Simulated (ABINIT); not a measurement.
# SiC (Moissanite): G0W0 in ABINIT against the wavefunction cutoff in GW

Aim: move the wavefunction cutoff in GW of a G0W0 run on SiC (Moissanite) over a wide range.

Calculated with ABINIT 10.8.3; PBE and many-body steps on it, plane waves.

## Step 1: Set-up

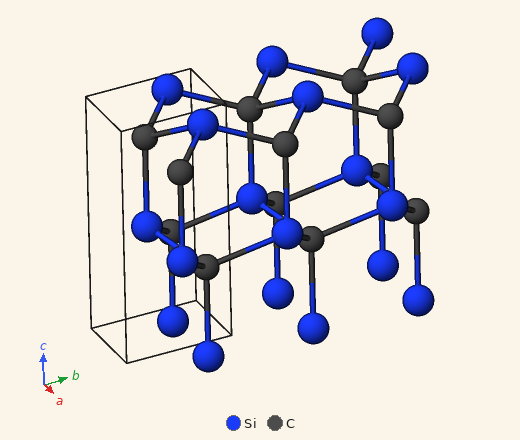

The starting structure, seen slightly off an axis (silicon blue, carbon dark grey). 2×3×1 cells are drawn. Some periodic images of atoms are drawn too.

The cell and positions come from the Crystallography Open Database and are kept as given unless a step says otherwise.

## Step 2: Screening, 6×6×4 mesh, 75 bands, screening to 163.3 eV

This step: ABINIT 10.8.3; RPA screening on PBE, plane waves, norm-conserving pseudopotentials.

The RPA dielectric matrix is built and inverted for each q.

File run.abi:

```
acell 3*1.0 Angstrom
rprim 
  3.075999999976 0.000000000005 0.000000000000
  -1.537999999993 2.663894142018 0.000000000000
  0.000000000000 0.000000000000 5.048000000000
ntypat 2
znucl 14 6
natom 4
typat 1 1 2 2
xred 
  0.333333333333 0.666666666667 0.000000000000
  0.666666666667 0.333333333333 0.500000000000
  0.333333333333 0.666666666667 0.385000000000
  0.666666666667 0.333333333333 0.885000000000
pp_dirpath "pseudos"
pseudos "Si.upf, C.upf"
ecut 37
ngkpt 6 6 4
nshiftk 1
shiftk 0 0 0
kptopt 1
chksymbreak 0
istwfk *1
occopt 1
irdwfk 1
optdriver 3
nband 75
ecuteps 6
inclvkb 2
awtr 1
symchi 1
ecutwfn 11.1
indata_prefix "in"
outdata_prefix "out"
tmpdata_prefix "tmp"
```

Started as:

```sh
OMP_NUM_THREADS=1 mpirun -n 4 abinit run.abi > log
```

What it wrote:

```text
.Version 10.8.3 of ABINIT. v10.8.2 released Aug 2026.

 Symmetries : space group P6_3 m c (#186); Bravais hP (primitive hexag.)
[... echo of the input left out ...]
== DATASET  1 ==================================================================
-   mpi_nproc: 4, omp_nthreads: 1 (-1 if OMP is not activated)

--- !DatasetInfo
iteration_state: {dtset: 1, }
dimensions: {natom: 4, nkpt: 21, mband: 75, nsppol: 1, nspinor: 1, nspden: 1, mpw: 525, }
cutoff_energies: {ecut:  11.1, pawecutdg:  -1.0, }
electrons: {nelect:   1.60000000E+01, charge:   0.00000000E+00, occopt:   1.00000000E+00, tsmear:   1.00000000E-02, }

 SCREENING: Calculation of the susceptibility and dielectric matrices

 Based on a program developped by R.W. Godby, V. Olevano, G. Onida, and L. Reining.
 Incorporated in ABINIT by V. Olevano, G.-M. Rignanese, and M. Torrent.
.Using double precision arithmetic ; gwpc =  8

[... cell and pseudopotentials left out ...]
--------------------------------------------------------------------------------

 ==== K-mesh for the wavefunctions ====
 Number of points in the irreducible wedge :    21
[... list of points left out ...]
 Together with 12 symmetry operations and time-reversal symmetry
 yields   144 points in the full Brillouin Zone.

 ==== Q-mesh for the screening function ====
 Number of points in the irreducible wedge :    21
[... list of points left out ...]
 Together with 12 symmetry operations and time-reversal symmetry
 yields   144 points in the full Brillouin Zone.

 setmesh: FFT mesh size selected  =    18x   18x   30
          total number of points  =         9720

 vcoul_init : cutoff-mode = AUXILIARY_FUNCTION
 q-points for optical limit:   1
     1)      0.000010    0.000020    0.000030

- screening: taking advantage of time-reversal symmetry
- Maximum band index for partially occupied states nbvw = 8
- Remaining bands to be divided among processors   nbcw = 67
- Number of bands treated by each node ~16

 Number of electrons calculated from density =   15.9735; Expected =   16.0000
 average of density, n =  0.057224
 r_s =    1.6098
 omega_plasma =   23.0752 [eV]

 calculating chi0 at frequencies [eV] :
  1    0.000000E+00    0.000000E+00
  2    0.000000E+00    2.307522E+01

--------------------------------------------------------------------------------
  q-point number  1        q = ( 0.000000, 0.000000, 0.000000) [r.l.u.]
--------------------------------------------------------------------------------
[... chi0 elements left out ...]
 For q-point:  0.000010 0.000020 0.000030
  dielectric constant =   6.9121
  dielectric constant without local fields =   7.5706

  Average fulfillment of the sum rule on Im[epsilon] for q-point    1 :     76.95  [%]
[... wings left out ...]
  q-point number  2        q = ( 0.166667, 0.000000, 0.000000) [r.l.u.]
--------------------------------------------------------------------------------
[... chi0 elements left out ...]
  Average fulfillment of the sum rule on Im[epsilon] for q-point    2 :     87.92  [%]

 [... 19 further q-points ...]
```

The job ended after 55 s (4 MPI ranks of Arm Neoverse V1, shared host; peak memory 0.58 GiB).

Numbers from this step:

* ε∞ with local fields, on this mesh, along the program's q direction: 6.912
* the same without local fields: 7.571
* plasma frequency: 23.08 eV
* plane waves in the screening matrix: 197

Local fields lower ε∞ by 9 %.

## Step 3: 11.1 Ha

This step: G0W0 on PBE, plane waves, norm-conserving pseudopotentials.

run.abi, as its differences from that of step 2:

```diff
@@ -25,8 +25,19 @@
 irdwfk 1
-optdriver 3
+optdriver 4
 nband 75
+gwcalctyp 0
+ecutsigx 11.1
+symsigma 1
+nkptgw 3
+kptgw 
+  0.0000000000 0.0000000000 0.0000000000
+  0.3333333333 0.3333333333 0.0000000000
+  0.5000000000 0.0000000000 0.0000000000
+bdgw 
+  6 10
+  7 10
+  7 10
 ecuteps 6
-inclvkb 2
-awtr 1
-symchi 1
+irdscr 1
+ppmodel 1
 ecutwfn 11.1
```

What it wrote:

```text
.Version 10.8.3 of ABINIT. v10.8.2 released Aug 2026.

 Symmetries : space group P6_3 m c (#186); Bravais hP (primitive hexag.)
[... echo of the input left out ...]
== DATASET  1 ==================================================================
-   mpi_nproc: 4, omp_nthreads: 1 (-1 if OMP is not activated)

--- !DatasetInfo
iteration_state: {dtset: 1, }
dimensions: {natom: 4, nkpt: 21, mband: 75, nsppol: 1, nspinor: 1, nspden: 1, mpw: 525, }
cutoff_energies: {ecut:  11.1, pawecutdg:  -1.0, }
electrons: {nelect:   1.60000000E+01, charge:   0.00000000E+00, occopt:   1.00000000E+00, tsmear:   1.00000000E-02, }

 SIGMA: Calculation of the GW corrections

 Based on a program developped by R.W. Godby, V. Olevano, G. Onida, and L. Reining.
 Incorporated in ABINIT by V. Olevano, G.-M. Rignanese, and M. Torrent.
.Using double precision arithmetic ; gwpc =  8

[... cell and pseudopotentials left out ...]
--------------------------------------------------------------------------------

 ==== K-mesh for the wavefunctions ====
 Number of points in the irreducible wedge :    21
[... list of points left out ...]
 Together with 12 symmetry operations and time-reversal symmetry
 yields   144 points in the full Brillouin Zone.

 ==== Q-mesh for screening function ====
 Number of points in the irreducible wedge :    21
[... list of points left out ...]
 Together with 12 symmetry operations and time-reversal symmetry
 yields   144 points in the full Brillouin Zone.

 vcoul_init : cutoff-mode = AUXILIARY_FUNCTION
 q-points for optical limit:   1
     1)      0.000010    0.000020    0.000030
 setmesh: FFT mesh size selected  =    15x   15x   30
          total number of points  =         6750

 Number of electrons calculated from density =   15.9735; Expected =   16.0000
 average of density, n =  0.057224
 r_s =    1.6098
 omega_plasma =   23.0752 [eV]

 === KS Band Gaps ===
  >>>> For spin  1
   Minimum direct gap =   4.0829 [eV], located at k-point      :   0.5000  0.0000  0.0000
   Fundamental gap    =   2.3294 [eV], Top of valence bands at :   0.0000  0.0000  0.0000
                                       Bottom of conduction at :   0.3333  0.3333  0.0000
 SIGMA fundamental parameters:
 PLASMON POLE MODEL  1
 number of plane-waves for SigmaX                  525
 number of plane-waves for SigmaC and W            197
 number of plane-waves for wavefunctions           525
 number of bands                                    75
 number of independent spin polarizations            1
 number of spinorial components                      1
 number of k-points in IBZ                          21
 number of q-points in IBZ                          21
 number of symmetry operations                      12
 number of k-points in BZ                          144
 number of q-points in BZ                          144
 number of frequencies for dSigma/dE                 9
 frequency step for dSigma/dE [eV]                0.25
 number of omega for Sigma on real axis              0
 max omega for Sigma on real axis  [eV]           0.00
 zcut for avoiding poles [eV]                     0.10

 EPSILON^-1 parameters (SCR file):
 dimension of the eps^-1 matrix on file            197
 dimension of the eps^-1 matrix used               197
 number of plane-waves for wavefunctions           525
 number of bands                                    75
 number of q-points in IBZ                          21
 number of frequencies                               2
 number of real frequencies                          1
 number of imag frequencies                          1

 matrix elements of self-energy operator (all in [eV])

 Perturbative Calculation

--- !SelfEnergy_ee
iteration_state: {dtset: 1, }
kpoint     : [   0.000,    0.000,    0.000, ]
spin       : 1
KS_gap     :    4.620
QP_gap     :    5.344
Delta_QP_KS:    0.725
data: !SigmaeeData |
     Band     E0 <VxcDFT>   SigX SigC(E0)      Z dSigC/dE  Sig(E)    E-E0       E
        6   6.864 -15.015 -17.588   2.372   0.796  -0.256 -15.175  -0.160   6.704
        7   6.864 -15.015 -17.588   2.372   0.796  -0.256 -15.175  -0.160   6.704
        8   7.139 -14.840 -17.167   2.159   0.797  -0.254 -14.974  -0.134   7.005
        9  11.758 -12.143  -6.983  -4.428   0.807  -0.238 -11.552   0.591  12.349
       10  13.157 -12.675  -7.173  -4.777   0.796  -0.257 -12.098   0.577  13.734

--- !SelfEnergy_ee
iteration_state: {dtset: 1, }
kpoint     : [   0.333,    0.333,    0.000, ]
spin       : 1
KS_gap     :    6.371
QP_gap     :    7.334
Delta_QP_KS:    0.963
data: !SigmaeeData |
     Band     E0 <VxcDFT>   SigX SigC(E0)      Z dSigC/dE  Sig(E)    E-E0       E
        7   3.097 -12.958 -16.815   3.070   0.783  -0.277 -13.575  -0.617   2.480
[...]
--- !SelfEnergy_ee
iteration_state: {dtset: 1, }
kpoint     : [   0.500,    0.000,    0.000, ]
spin       : 1
KS_gap     :    4.083
QP_gap     :    4.859
Delta_QP_KS:    0.776
data: !SigmaeeData |
     Band     E0 <VxcDFT>   SigX SigC(E0)      Z dSigC/dE  Sig(E)    E-E0       E
[...]
8   5.651 -14.498 -17.596   2.648   0.792  -0.262 -14.854  -0.356   5.294
        9   9.734 -10.576  -6.052  -4.014   0.822  -0.216 -10.156   0.420  10.153
       10  11.338 -11.732  -6.899  -4.049   0.812  -0.232 -11.095   0.637  11.974

== END DATASET(S) ==============================================================
================================================================================

 -outvars: echo values of variables after computation  --------
           etotal      0.0000000000E+00
            nband          75
             nkpt          21
          spgroup         186
 [... the other variables as echoed above ...]

 Calculation completed.
```

The job ended after 16 s (4 MPI ranks; peak memory 0.69 GiB).

This step gave:

```yaml
g0w0_gap_on_the_points_computed: 2.809 eV
starting_gap_on_the_mesh: 2.329 eV
k_of_the_valence_top: 0, 0, 0
k_of_the_conduction_bottom: 0.3333, 0.3333, 0
z_at_the_valence_top: 0.797
z_at_the_conduction_bottom: 0.826
least_direct_g0w0_gap_on_the_computed_points: 4.859 eV
```

## Step 4: Screening, 6×6×4 mesh, 75 bands, screening to 163.3 eV

This step: RPA screening on PBE, plane waves, norm-conserving pseudopotentials.

run.abi, as its differences from that of step 3:

```diff
@@ -25,20 +25,9 @@
 irdwfk 1
-optdriver 4
+optdriver 3
 nband 75
-gwcalctyp 0
-ecutsigx 11.1
-symsigma 1
-nkptgw 3
-kptgw 
-  0.0000000000 0.0000000000 0.0000000000
-  0.3333333333 0.3333333333 0.0000000000
-  0.5000000000 0.0000000000 0.0000000000
-bdgw 
-  6 10
-  7 10
-  7 10
 ecuteps 6
-irdscr 1
-ppmodel 1
-ecutwfn 11.1
+inclvkb 2
+awtr 1
+symchi 1
+ecutwfn 18.5
 indata_prefix "in"
```

What it wrote:

```text
.Version 10.8.3 of ABINIT. v10.8.2 released Aug 2026.

 Symmetries : space group P6_3 m c (#186); Bravais hP (primitive hexag.)
[... echo of the input left out ...]
== DATASET  1 ==================================================================
-   mpi_nproc: 4, omp_nthreads: 1 (-1 if OMP is not activated)

--- !DatasetInfo
iteration_state: {dtset: 1, }
dimensions: {natom: 4, nkpt: 21, mband: 75, nsppol: 1, nspinor: 1, nspden: 1, mpw: 1099, }
cutoff_energies: {ecut:  18.5, pawecutdg:  -1.0, }
electrons: {nelect:   1.60000000E+01, charge:   0.00000000E+00, occopt:   1.00000000E+00, tsmear:   1.00000000E-02, }

 SCREENING: Calculation of the susceptibility and dielectric matrices

 Based on a program developped by R.W. Godby, V. Olevano, G. Onida, and L. Reining.
 Incorporated in ABINIT by V. Olevano, G.-M. Rignanese, and M. Torrent.
.Using double precision arithmetic ; gwpc =  8

[... cell and pseudopotentials left out ...]
--------------------------------------------------------------------------------

 ==== K-mesh for the wavefunctions ====
 Number of points in the irreducible wedge :    21
[... list of points left out ...]
 Together with 12 symmetry operations and time-reversal symmetry
 yields   144 points in the full Brillouin Zone.

 ==== Q-mesh for the screening function ====
 Number of points in the irreducible wedge :    21
[... list of points left out ...]
 Together with 12 symmetry operations and time-reversal symmetry
 yields   144 points in the full Brillouin Zone.

 setmesh: FFT mesh size selected  =    15x   15x   30
          total number of points  =         6750

 vcoul_init : cutoff-mode = AUXILIARY_FUNCTION
 q-points for optical limit:   1
     1)      0.000010    0.000020    0.000030

- screening: taking advantage of time-reversal symmetry
- Maximum band index for partially occupied states nbvw = 8
- Remaining bands to be divided among processors   nbcw = 67
- Number of bands treated by each node ~16

 Number of electrons calculated from density =   15.9967; Expected =   16.0000
 average of density, n =  0.057307
 r_s =    1.6090
 omega_plasma =   23.0920 [eV]

 calculating chi0 at frequencies [eV] :
  1    0.000000E+00    0.000000E+00
  2    0.000000E+00    2.309197E+01

--------------------------------------------------------------------------------
  q-point number  1        q = ( 0.000000, 0.000000, 0.000000) [r.l.u.]
--------------------------------------------------------------------------------
[... chi0 elements left out ...]
 For q-point:  0.000010 0.000020 0.000030
  dielectric constant =   6.8527
  dielectric constant without local fields =   7.5081

  Average fulfillment of the sum rule on Im[epsilon] for q-point    1 :     77.17  [%]
[... wings left out ...]
  q-point number  2        q = ( 0.166667, 0.000000, 0.000000) [r.l.u.]
--------------------------------------------------------------------------------
[... chi0 elements left out ...]
  Average fulfillment of the sum rule on Im[epsilon] for q-point    2 :     88.01  [%]

 [... 19 further q-points ...]
```

The job ended after 42 s (4 MPI ranks; peak memory 0.52 GiB).

Numbers from this step:

- ε∞ with local fields, on this mesh, along the program's q direction: 6.853
- the same without local fields: 7.508
- plasma frequency: 23.09 eV
- plane waves in the screening matrix: 197

## Step 5: 18.5 Ha

The self-energy is evaluated for the states that the input lists, and the levels follow from it, in one-shot runs by the linearised quasiparticle equation.

This step: G0W0 on PBE, plane waves, norm-conserving pseudopotentials.

run.abi, as its differences from that of step 4:

```diff
@@ -25,8 +25,19 @@
 irdwfk 1
-optdriver 3
+optdriver 4
 nband 75
+gwcalctyp 0
+ecutsigx 18.5
+symsigma 1
+nkptgw 3
+kptgw 
+  0.0000000000 0.0000000000 0.0000000000
+  0.3333333333 0.3333333333 0.0000000000
+  0.5000000000 0.0000000000 0.0000000000
+bdgw 
+  6 10
+  7 10
+  7 10
 ecuteps 6
-inclvkb 2
-awtr 1
-symchi 1
+irdscr 1
+ppmodel 1
 ecutwfn 18.5
```

What it wrote:

```text
.Version 10.8.3 of ABINIT. v10.8.2 released Aug 2026.

 Symmetries : space group P6_3 m c (#186); Bravais hP (primitive hexag.)
[... echo of the input left out ...]
== DATASET  1 ==================================================================
-   mpi_nproc: 4, omp_nthreads: 1 (-1 if OMP is not activated)

--- !DatasetInfo
iteration_state: {dtset: 1, }
dimensions: {natom: 4, nkpt: 21, mband: 75, nsppol: 1, nspinor: 1, nspden: 1, mpw: 1099, }
cutoff_energies: {ecut:  18.5, pawecutdg:  -1.0, }
electrons: {nelect:   1.60000000E+01, charge:   0.00000000E+00, occopt:   1.00000000E+00, tsmear:   1.00000000E-02, }

 SIGMA: Calculation of the GW corrections

 Based on a program developped by R.W. Godby, V. Olevano, G. Onida, and L. Reining.
 Incorporated in ABINIT by V. Olevano, G.-M. Rignanese, and M. Torrent.
.Using double precision arithmetic ; gwpc =  8

[... cell and pseudopotentials left out ...]
--------------------------------------------------------------------------------

 ==== K-mesh for the wavefunctions ====
 Number of points in the irreducible wedge :    21
[... list of points left out ...]
 Together with 12 symmetry operations and time-reversal symmetry
 yields   144 points in the full Brillouin Zone.

 ==== Q-mesh for screening function ====
 Number of points in the irreducible wedge :    21
[... list of points left out ...]
 Together with 12 symmetry operations and time-reversal symmetry
 yields   144 points in the full Brillouin Zone.

 vcoul_init : cutoff-mode = AUXILIARY_FUNCTION
 q-points for optical limit:   1
     1)      0.000010    0.000020    0.000030
 setmesh: FFT mesh size selected  =    20x   20x   40
          total number of points  =        16000

 Number of electrons calculated from density =   15.9967; Expected =   16.0000
[...]
number of plane-waves for wavefunctions          1099
 number of bands                                    75
 number of q-points in IBZ                          21
 number of frequencies                               2
 number of real frequencies                          1
 number of imag frequencies                          1

 matrix elements of self-energy operator (all in [eV])

 Perturbative Calculation

--- !SelfEnergy_ee
iteration_state: {dtset: 1, }
kpoint     : [   0.000,    0.000,    0.000, ]
spin       : 1
KS_gap     :    4.620
QP_gap     :    5.410
Delta_QP_KS:    0.790
data: !SigmaeeData |
     Band     E0 <VxcDFT>   SigX SigC(E0)      Z dSigC/dE  Sig(E)    E-E0       E
        6   6.864 -15.060 -17.682   2.357   0.794  -0.259 -15.271  -0.211   6.653
        7   6.864 -15.060 -17.682   2.357   0.794  -0.259 -15.271  -0.211   6.653
        8   7.139 -14.886 -17.264   2.141   0.796  -0.257 -15.075  -0.189   6.950
[...]
--- !SelfEnergy_ee
iteration_state: {dtset: 1, }
kpoint     : [   0.333,    0.333,    0.000, ]
spin       : 1
KS_gap     :    6.371
QP_gap     :    7.355
Delta_QP_KS:    0.984
data: !SigmaeeData |
     Band     E0 <VxcDFT>   SigX SigC(E0)      Z dSigC/dE  Sig(E)    E-E0       E
[...]
--- !SelfEnergy_ee
iteration_state: {dtset: 1, }
kpoint     : [   0.500,    0.000,    0.000, ]
spin       : 1
KS_gap     :    4.083
QP_gap     :    4.905
Delta_QP_KS:    0.822
data: !SigmaeeData |
     Band     E0 <VxcDFT>   SigX SigC(E0)      Z dSigC/dE  Sig(E)    E-E0       E
[...]
9   9.734 -10.591  -6.057  -4.015   0.822  -0.216 -10.165   0.426  10.160
       10  11.338 -11.768  -6.936  -4.069   0.811  -0.233 -11.150   0.618  11.956

== END DATASET(S) ==============================================================
================================================================================

 -outvars: echo values of variables after computation  --------
           etotal      0.0000000000E+00
            nband          75
             nkpt          21
          spgroup         186
 [... the other variables as echoed above ...]

 Calculation completed.
```

Elapsed: 16 s, on 4 MPI ranks; peak memory 0.63 GiB; 64 s of CPU time.

Numbers from this step:

* G0W0 gap on the points computed: 2.864 eV
* starting gap on the mesh: 2.329 eV
* k of the valence top: 0, 0, 0
* k of the conduction bottom: 0.3333, 0.3333, 0
* Z at the valence top: 0.796
* Z at the conduction bottom: 0.826
* least direct G0W0 gap on the computed points: 4.905 eV

The gap on the mesh goes from 2.33 eV to 2.86 eV, a correction of +0.53 eV.

(Continued in part 2 of 2.)

[Paths, hosts, dates, memory and timing lines, banners, echoed tables and standing remarks are left out of the program output.]

[Logs are printed without paths, hosts, clocks, repeated set-up lines and the standing remarks that a program may print on its own settings, such as how far it seeks lower states.]

[Runs of the session that timed out or met a known fault of the program may be left out.]

[Hosts, paths, dates, database ids (printed as entryN), source tags and the programs' standing remarks are cut or masked in the printed files.]

[G0W0 gaps are taken among the corrected bands and points alone; a level outside them can change the order at an edge.]

[Where the unnamed code stands beside ABINIT at settings called matched, ABINIT's density can come from a denser mesh and the files from another edition; pairs whose starting gaps differed by over 0.03 eV were left out, so agreement reads better than it is.]
